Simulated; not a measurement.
## Band-structure calculation of HfB4C

The run: band-structure calculation of HfB4C (6 atoms in the cell). Method and program: DFT PBE, scalar-relativistic, plane waves, PAW, no spin polarisation.

The structure was made by a generator, so it may or may not be a known phase. Figures and captions count atoms from 1; the log counts them from 0 in places.

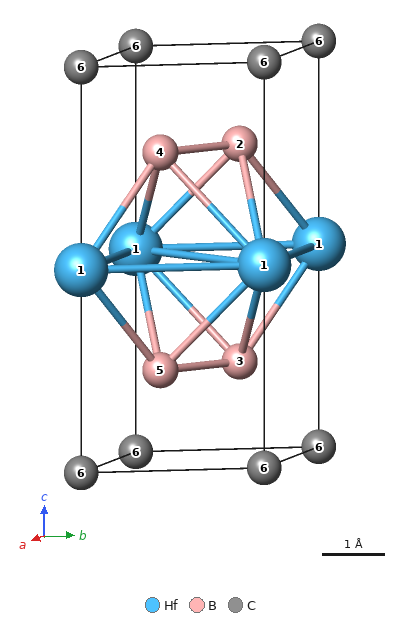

Fig. 1: The structure (ball-and-stick view of the cell of the calculation, seen slightly off an axis; atoms are numbered from 1 in the order of the input).

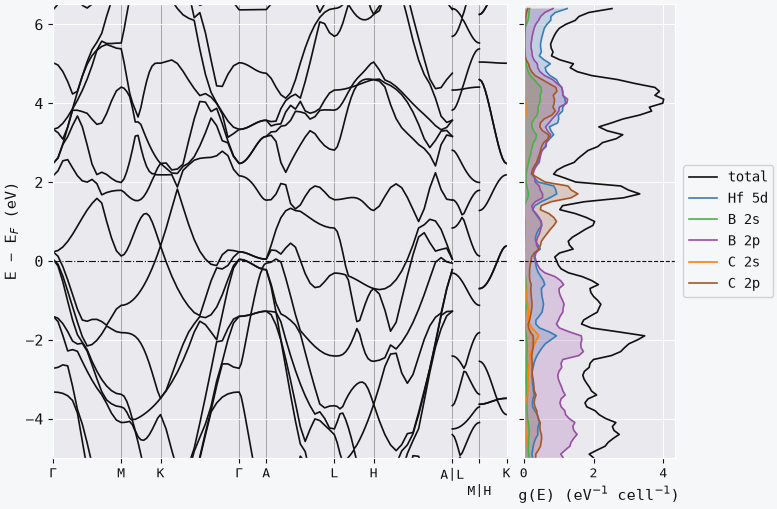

Fig. 2: Band structure along Γ–M–K–Γ–A–L–H–A|L–M|H–K and density of states (projected on Löwdin-orthogonalised atomic shells), with energies from the Fermi level. Bands cross the Fermi level: a metal at this level of theory.

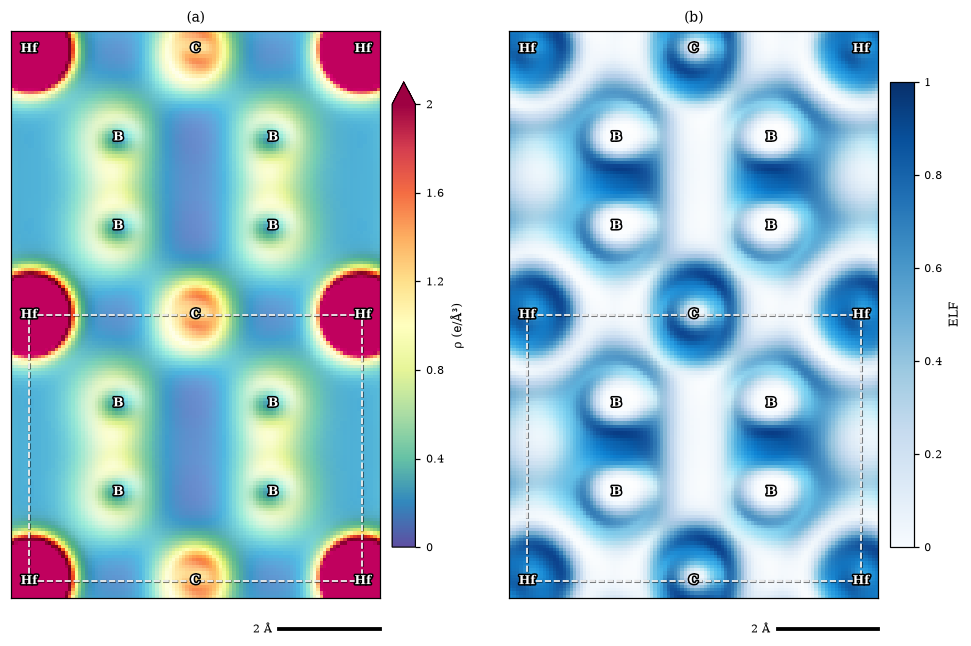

Fig. 3: (a) valence electron density; (b) electron localisation function on the (110) plane of the conventional cell. The section cuts through Hf, B and C sites. B–B (1.76 Å): ρ at the midpoint is about 0.82 e/Å³, a local maximum along the line; the ELF peaks at about 0.90 between the atoms (localised, shared-pair bonding). Hf–B (2.51 Å): the density is about 0.34 e/Å³ at the midpoint; the ELF is about 0.15 at the midpoint; a polar contact without a shared pair, in a metal. Away from the nuclei the density in this plane falls to 0.1 e/Å³ at its lowest. The strong features right at Hf lie inside the PAW spheres (semicore, d or f shells) and say nothing about bonding. In a PAW calculation such maps are meaningful between the atoms, not at the nuclei.

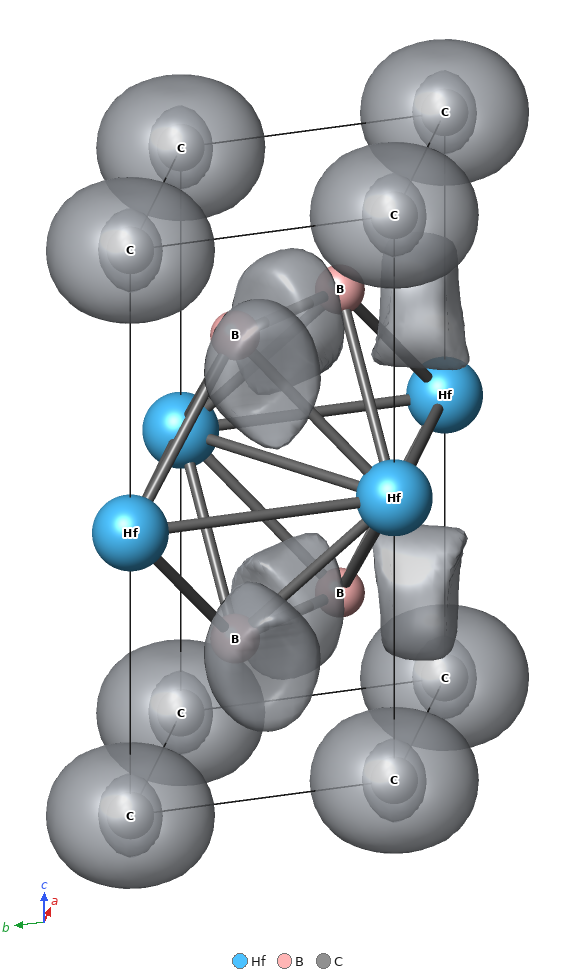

Fig. 4: Isosurface of the electron localisation function at 0.65 (grey), seen at an oblique angle. Only the valence region is drawn (cores and ρ < 0.01 e/Å³ removed). Sticks mark near contacts. The outline is the cell set on symmetry axes. Values along the shortest contacts:

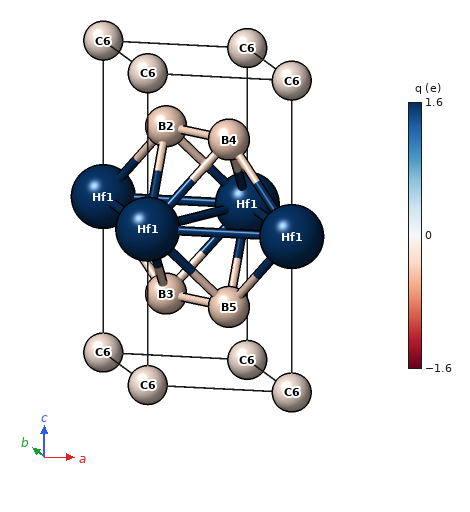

Fig. 5: Bader charges, as the colour of each atom (ball-and-stick view of the cell of the calculation, seen slightly off an axis; atoms are numbered from 1 in the order of the input). By element: Hf +1.56, B −0.35 and C −0.18 e.

These pictures come from the run below.

Input
```yaml
crystal:
  lattice:
    - [3.0528991523, 0.0, 0.0]
    - [-1.5264495762, 2.6438882211, 0.0]
    - [0.0, 0.0, 6.6371625453]
  atoms:
    - { symbol: Hf, position: [0.0, 0.0, 0.5] }
    - { symbol: B, position: [0.3333333333, 0.6666666667, 0.7682541917] }
    - { symbol: B, position: [0.3333333333, 0.6666666667, 0.2317458083] }
    - { symbol: B, position: [0.6666666667, 0.3333333333, 0.7682541917] }
    - { symbol: B, position: [0.6666666667, 0.3333333333, 0.2317458083] }
    - { symbol: C, position: [0.0, 0.0, 0.0] }
basis:
  ecutwfc: 420
kpoints:
  mp_grid: { grid: [12, 12, 6] }
  band_path:
    path:
      - [[0.0, 0.0, 0.0], [0.5, 0.0, 0.0], [0.33333333, 0.33333333, 0.0], [0.0, 0.0, 0.0], [0.0, 0.0, 0.5], [0.5, 0.0, 0.5], [0.33333333, 0.33333333, 0.5], [0.0, 0.0, 0.5]]
      - [[0.5, 0.0, 0.5], [0.5, 0.0, 0.0]]
      - [[0.33333333, 0.33333333, 0.5], [0.33333333, 0.33333333, 0.0]]
    npoints: 14
hamiltonian:
  xc: pbe
scf:
  occupations: { method: gaussian, width: 0.1 }
  n_extra_bands: 15
output:
  forces: true
  stress: true
  eigenvalues: true
  populations: true
  dos: { projected: true, de: 0.02, nscf_kmesh: { grid: [15, 15, 8] } }
  bader: true
  write_density: true
  write_potential: true
  elf: true
  volumetric_format: npy
```

Command:
```bash
dft run input.yaml --threads 1 --pin off --max-ram 2560MiB --backend cpu --events-out ev --progress --plain --runs-dir out
```

The program's output
```
scf.n_extra_bands = 15 over 21 filled bands (N_el = 42.0): the run solves 36 bands
Engine: dft, x86_64-unknown-linux-gnu
Pseudopotentials: kind: paw
Pseudopotential: Hf, paw, valence charge 26, recommended cutoff 420 eV (normal), Hf.paw
Pseudopotential: B, paw, valence charge 3, recommended cutoff 420 eV (normal), B.paw
Pseudopotential: C, paw, valence charge 4, recommended cutoff 420 eV (normal), C.paw
Functional definition: PBE
  parameter kappa = 0.804
  parameter beta = 0.06672455060314922
  exchange = pbe_x(kappa = kappa, mu = beta*pi^2/3)
  correlation = pbe_c(beta = beta)
Crystal: 6 atoms, lattice volume = 53.572 Å³
Basis set: ecut = 420 eV, 1019 PW (Γ), exchange–correlation on 48×48×90 points (8 copies of the dense FFT grid, shifted against one another)
Bands: 36, of which v1, the nominal top of the filled ones, is band 21 counted from 1 (20 counted from 0)
Symmetry: 24 space group operations
Space group: P6/mmm (ITA 191), of the structure as read, at distance tolerance 3.8e-5 Å
k-points: 76 of 864
Non-local potential: Hf, projectors of the file, l = 0: 3, l = 1: 2, l = 2: 2, l = 3: 3
Non-local potential: B, projectors of the file, l = 0: 2, l = 1: 2, l = 2: 1
Non-local potential: C, projectors of the file, l = 0: 2, l = 1: 2, l = 2: 1
PAW form: soft (Blöchl's): semilocal exchange-correlation on the pseudo side does not see the compensation charge
PAW one-centre angular grid: Hf, 590 points (default); XC on 64 Gauss nodes
PAW one-centre angular grid: B, 110 points (default); XC on 64 Gauss nodes
PAW one-centre angular grid: C, 110 points (default); XC on 64 Gauss nodes
Initial density: superposition of atomic densities (neutral atoms: chi_scale 0, normalization atom), corrected by the library's trained network
Initial wavefunctions: pseudopotential atomic-orbital guess
Functional: x = pbe(κ = 0.804, μ = 0.2195149727645171), c = pbe(β = 0.06672455060314922)
SCF iter   1: F=—  HF=-16592.013961 eV  |F-HF|=—  |Δ(HF+E_count)|=         —  Δρ=9.05e-3  dr2=7.10e-2  ethr=1.77e-3  ⟨swp⟩=5.0  Hψ=9864  notcnv=0  defer=271
preconditioner: auto → Kerker (q_TF=auto, 2.620 Å⁻¹)  [metal: Δε(μ)=0.039 eV  Ē_g=18.441 eV  σ=0.100 eV  W_gap=0.21  n_scr=22 (ndim 8)  ℏωp=32.1 eV  f_vac=0.000  D(μ)=1.19/eV (n_scr^D=4)]
SCF iter   2: F=—  HF=-16592.007290 eV  |F-HF|=—  |Δ(HF+E_count)|=   6.67e-3  Δρ=5.47e-3  dr2=2.79e-2  ethr=1.69e-4  ⟨swp⟩=1.0  Hψ=3344  notcnv=0  defer=295
SCF iter   3: F=—  HF=-16592.003311 eV  |F-HF|=—  |Δ(HF+E_count)|=   3.98e-3  Δρ=7.31e-4  dr2=2.53e-4  ethr=6.65e-5  ⟨swp⟩=1.5  Hψ=2179  notcnv=0  defer=295
SCF iter   4: F=—  HF=-16592.003196 eV  |F-HF|=—  |Δ(HF+E_count)|=   1.16e-4  Δρ=4.08e-4  dr2=6.88e-5  ethr=6.03e-7  ⟨swp⟩=2.0  Hψ=3700  notcnv=0  defer=295
SCF iter   5: F=—  HF=-16592.003181 eV  |F-HF|=—  |Δ(HF+E_count)|=   1.48e-5  Δρ=1.73e-4  dr2=1.79e-5  ethr=1.64e-7  ⟨swp⟩=2.5  Hψ=3411  notcnv=0  defer=295
SCF iter   6: F=—  HF=-16592.003177 eV  |F-HF|=—  |Δ(HF+E_count)|=   3.81e-6  Δρ=4.43e-5  dr2=1.58e-6  ethr=4.26e-8  ⟨swp⟩=2.1  Hψ=3330  notcnv=0  defer=295
SCF iter   7: F=-16592.003177 eV  HF=-16592.003177 eV  |F-HF|=5.99e-8  |Δ(HF+E_count)|=   1.71e-7  Δρ=7.31e-6  dr2=8.13e-8  ethr=2.38e-10  ⟨swp⟩=10.4  Hψ=17748  notcnv=0
SCF 1 converged in 7 iterations: F = -16592.003177 eV  dr2 = 8.13e-8
  greatest PAW one-centre occupation: 0.998 electrons in one spin orbital (limit 2), on the Hf atom at site 0 (counted from 0), in its partial waves of l = 0
NSCF: frozen V_eff on 129 k-points
NSCF: frozen V_eff on 135 k-points
SCF converged after 7 iterations
Free energy (F): -16592.003177 eV
Harris-Foulkes:  -16592.003177 eV  (|F-HF|=5.99e-8)
Internal energy: -16591.995748 eV  (E = F + TS)
E sigma→0 (E₀):  -16591.999463 eV
Entropy (-TS):   -0.007428 eV (-1.238 meV/atom)
Fermi energy:    14.862047 eV
--- Per-component energies (eV) ---
  E_band       = 50.705820
  E_kinetic    = 695.237952
  E_local      = -7608.664244  (includes V_loc(G=0)·N_el)
  E_nonlocal   = -1168.599471
  E_hartree    = 3601.894133
  E_xc         = -475.565538
  E_vxc        = -477.090096  (∫ρ·V_xc dr)
  E_paw        = -7339.988968  (= ΣΔE_a)
  E_vpaw       = 1406.047908  (= ΣTr[D̂ρ^β])
  E_aug_tail   = -0.000012  (compensation charges beyond the density's cutoff)
  E_ewald      = -4296.309601
  E_smearing   = -0.007428  (= −TS)
  E_closure    = -0.000000  (closes the sum)
  Σ components = -16592.003177   (vs F -16592.003177, Δ=0.00e0)
--- Forces (eV/Å), atoms counted from 1 ---
  atom   1  Hf    -0.00000000     0.00000000     0.00000000
  atom   2  B     -0.00000000     0.00000000    -0.00008208
  atom   3  B     -0.00000000     0.00000000     0.00008208
  atom   4  B      0.00000000     0.00000000    -0.00008208
  atom   5  B      0.00000000     0.00000000     0.00008208
  atom   6  C     -0.00000000     0.00000000     0.00000000
  max |Σ_I F_I| component: 7.40e-17 eV/Å
--- Stress (GPa, compression-positive) ---
       -0.002322      -0.000000       0.000000
       -0.000000      -0.002322       0.000000
        0.000000       0.000000       0.008196
  P = ⅓ Tr σ = 0.0012 GPa (0.012 kbar)
--- Band table (eV; the first three rows and the last of 76) ---
  k-point 0: bands = ["-46.5197", "-15.5361", "-14.8134", "-14.8134", "0.1210", "3.3287", "3.5364", "3.5568", "3.5572", "3.5572", "3.5797", "3.5797", "3.6725", "4.9010", "11.5370", "12.1379", "13.4566", "13.4566", "14.9006", "14.9006", "15.0925", "15.0925", "17.0193", "17.3326", "17.3326", "18.1981", "18.1981", "19.8879", "21.2300", "23.0652", "23.0652", "23.2982", "23.6830", "25.1116", "25.1116", "25.8767"]
  k-point 1: bands = ["-46.5197", "-15.5362", "-14.8134", "-14.8134", "0.1915", "2.9370", "3.5221", "3.5364", "3.5572", "3.5572", "3.5797", "3.5797", "3.6725", "5.4649", "10.4899", "13.1482", "13.4850", "13.4850", "14.8376", "14.8376", "15.0409", "15.0409", "16.9308", "17.4896", "17.4896", "18.2570", "18.2570", "19.8177", "21.2318", "22.5316", "22.5316", "23.2905", "23.6877", "25.6609", "25.6609", "25.7199"]
  k-point 2: bands = ["-46.5197", "-15.5363", "-14.8134", "-14.8134", "0.3632", "2.3472", "3.5153", "3.5364", "3.5572", "3.5572", "3.5797", "3.5797", "3.6725", "6.4874", "9.2335", "13.5490", "13.5490", "14.2483", "14.7079", "14.7079", "14.9492", "14.9492", "16.6542", "17.8281", "17.8281", "18.3722", "18.3722", "19.6847", "21.2351", "21.7432", "21.7432", "23.2757", "23.6969", "25.1508", "25.8744", "26.4645"]
  k-point 75: bands = ["-46.4411", "-15.4811", "-15.4811", "-15.3146", "3.5305", "3.5305", "3.5594", "3.5594", "3.5674", "3.5678", "3.6407", "4.5289", "6.2331", "6.2331", "7.6514", "7.7815", "7.7815", "11.2254", "11.2254", "12.3157", "14.1599", "14.1599", "16.1411", "19.4600", "19.4600", "19.9051", "21.1137", "21.1137", "24.0677", "24.0677", "24.2437", "25.2437", "25.2437", "27.5716", "27.8969", "27.8969"]
--- Löwdin populations: 6 sites ---
  site symbol       q [e]
     0     Hf     25.2529
     1      B      3.1777
     2      B      3.1777
     3      B      3.1777
     4      B      3.1777
     5      C      3.9506
  spilling = 0.002041 (of n_electrons = 42.000000)
--- Bader charges: 6 sites ---
  site symbol  charge [e]  shift [e]
     0     Hf      1.5613     0.0010
     1      B     -0.3456     0.0002
     2      B     -0.3456     0.0002
     3      B     -0.3456     0.0002
     4      B     -0.3456     0.0002
     5      C     -0.1787     0.0000
  estimated error of the sums over rays = 4.9e-4 e
```

File populations.tsv
```
# site	symbol	l	j	q
# orbitals = lowdin
# n_electrons = 42.000000
# spilling = 0.002041
0	Hf	0_5S	-	1.931396
0	Hf	0_6S	-	0.372084
0	Hf	1_5P	-	5.976296
0	Hf	2_5D	-	2.985471
0	Hf	3_4F	-	13.987641
1	B	0_2S	-	0.718568
1	B	1_2P	-	2.459115
2	B	0_2S	-	0.718568
2	B	1_2P	-	2.459115
3	B	0_2S	-	0.718568
3	B	1_2P	-	2.459115
4	B	0_2S	-	0.718568
4	B	1_2P	-	2.459115
5	C	0_2S	-	1.758127
5	C	1_2P	-	2.192512
```

Key numbers

- outcome: converged
- space group (tolerance 0.01 Å): P6/mmm (191)
- electrons treated: 42
- free energy: −16592.0032 eV
- Fermi energy: 14.862 eV
- gap on the k-point mesh: none (metallic)
- pressure: 0.00 GPa
- largest force (length of the vector): under 0.001 eV/Å
- hardware: 1 thread of Intel Xeon @ 2.70GHz, 189 GiB of memory available, shared host
- wall time: 59 s
- peak memory: 0.48 GiB

Remarks

Spin–orbit coupling is left out, which matters for Hf.
